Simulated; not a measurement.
Ga₃SiN₃: geometry relaxation (part 1 of 4)

The run: geometry relaxation of Ga₃SiN₃ (slab, 7 atoms in the cell). Method and program: DFT PBE, scalar-relativistic, plane waves, PAW, PAW set soft_1, spin-polarised.

The structure derives from a Materials Project entry. The input holds or restrains some coordinates. Forces given for the steps count only the free coordinates. Figures and captions count atoms from 1; the log counts them from 0 in places.

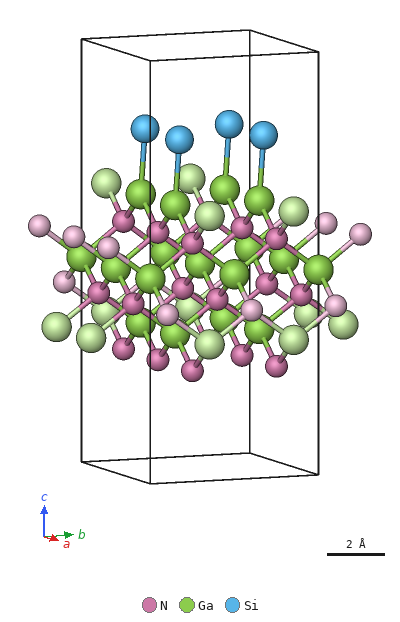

Fig. 1: The structure as given in the input (ball-and-stick view of the 2 × 2 repeat of the cell, with the vacuum cut short, seen slightly off an axis; neighbours outside the cell are drawn fainter). An atom can appear more than once, as a periodic image. Near neighbours in the periodic cell (some may lie outside the picture): N has 2 Ga at 1.97 Å; Ga has 4 N at 1.94 to 2.00 Å; N has 4 Ga at 1.94 to 2.00 Å; Ga has 2 N at 1.99 Å and 1 Si at 2.42 Å; Si has 1 Ga at 2.42 Å.

The input
```yaml
crystal:
  lattice:
    - [3.2165072845, 0.0, 0.0]
    - [0.0, 3.2165072845, 0.0]
    - [0.0, 0.0, 21.2198072894]
  atoms:
    - { symbol: "N", position: [0.0, 0.5, 0.1885031257] }
    - { symbol: Ga, position: [0.5, 0.5, 0.2420948968] }
    - { symbol: "N", position: [0.5, 0.0, 0.295686668] }
    - { symbol: Ga, position: [0.0, 0.0, 0.3470972838] }
    - { symbol: "N", position: [0.0, 0.5, 0.402997064] }
    - { symbol: Ga, position: [0.5, 0.5, 0.4580535137] }
    - { symbol: Si, position: [0.625, 0.5, 0.5702971696], spin: 2.0 }
basis:
  ecutwfc: 420
kpoints:
  mp_grid: { grid: [8, 8, 1] }
hamiltonian:
  xc: pbe
  pseudopotentials: { kind: paw, paw: { folder: soft_1 } }
scf:
  occupations: { method: gaussian, width: 0.05 }
output:
  forces: true
  eigenvalues: true
  populations: true
  write_density: true
  write_potential: true
  elf: true
  volumetric_format: npy
magnetization:
  spin_polarized: true
relax:
  adjacent_minimum: "off"
  f_tol: 0.025
  max_steps: 16
  constraints: [{ sites: [0, 1, 2, 3, 4, 5] }, { sites: [6], fix: xy }]
efield:
  axis: 3
  dipole_correction: true
  ramp_width: 0.04
```

Hardware: 2 threads of Intel Xeon (Sapphire Rapids), 32 GiB of memory available, shared host.

Command:
```bash
dft run input.yaml --threads 2 --pin off --max-ram 6144MiB --backend cpu --events-out ev --progress --plain --runs-dir out
```

Log
```
Engine: dft, x86_64-unknown-linux-gnu
Pseudopotentials: kind: paw
Pseudopotential: N, paw, valence charge 5, recommended cutoff 420 eV (normal), [file]
Pseudopotential: Ga, paw, valence charge 13, recommended cutoff 420 eV (normal), [file]
Pseudopotential: Si, paw, valence charge 4, recommended cutoff 420 eV (normal), [file]
Functional definition: PBE
  parameter kappa = 0.804
  parameter beta = 0.06672455060314922
  exchange = pbe_x(kappa = kappa, mu = beta*pi^2/3)
  correlation = pbe_c(beta = beta)
Crystal: 7 atoms, lattice volume = 219.538 Å³
Basis set: ecut = 420 eV, 4303 PW (Γ), exchange–correlation on 48×48×288 points (8 copies of the dense FFT grid, shifted against one another)
Bands: 37, of which v1, the nominal top of the filled ones, is band 29 counted from 1 (28 counted from 0)
Symmetry: 2 space group operations
k-points: 25 of 64 (time reversal used)
Non-local potential: N, projectors of the file, l = 0: 2, l = 1: 2, l = 2: 1
Non-local potential: Ga, projectors of the file, l = 0: 2, l = 1: 2, l = 2: 3, l = 3: 1
Non-local potential: Si, projectors of the file, l = 0: 2, l = 1: 2, l = 2: 1
PAW form: soft (Blöchl's): semilocal exchange-correlation on the pseudo side does not see the compensation charge
PAW one-centre angular grid: N, 110 points (default); XC on 64 Gauss nodes
PAW one-centre angular grid: Ga, 590 points (default); XC on 64 Gauss nodes
PAW one-centre angular grid: Si, 110 points (default); XC on 64 Gauss nodes
Initial density: superposition of atomic densities (neutral atoms: chi_scale 0, normalization atom)
Starting moments: Σ|m| = 2 μB on 1 of 7 sites
Initial wavefunctions: pseudopotential atomic-orbital guess
Functional: x = pbe(κ = 0.804, μ = 0.2195149727645171), c = pbe(β = 0.06672455060314922)
```

Run time: the PBE relaxation behind this (7 atoms in its input) took 77 s of wall time on 2 threads of Intel Xeon Platinum 8488C (Sapphire Rapids). The machine was shared, and the program was a development build.
